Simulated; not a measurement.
# CsI: infrared lines

CsI, cubic, space group Pm3̄m (No. 221); a = 4.666 Å. The modes were computed with PBE by linear response (a plane-wave cutoff of 420 eV and 6 × 6 × 6 k-points), at the computed lattice constants. Each line is drawn with a width of 4 cm⁻¹, chosen for the plot; the lines are those of transverse modes, and the longitudinal ones of polar modes lie higher.

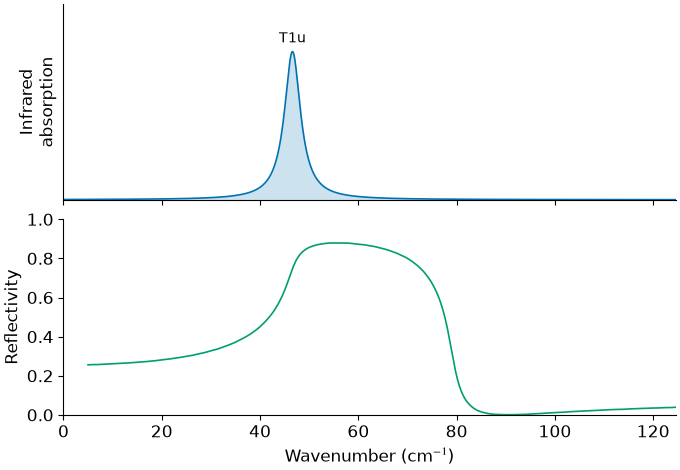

With two atoms in the primitive cell there are 3 optical modes. The two transverse ones lie at 46.6 cm⁻¹; the longitudinal one is lifted by its electric field. The vibrations raise the dielectric constant from 3.20 (electrons alone) to 9.24. By the Lyddane–Sachs–Teller relation the longitudinal partner of the single infrared mode then lies at 79 cm⁻¹. More than 80 % of the light is reflected from about 50 to 70 cm⁻¹: the reststrahlen band. The reflectivity treats each mode as an oscillator whose damping is assumed to be 2 % of its frequency.

Cost of the run (DFPT phonons, PBE, CsI, 2 atoms, k-mesh 6×6×6, cutoff 420 eV): 11 s of wall time on 4 threads of Intel Xeon at 2.60GHz (Ice Lake), shared host.
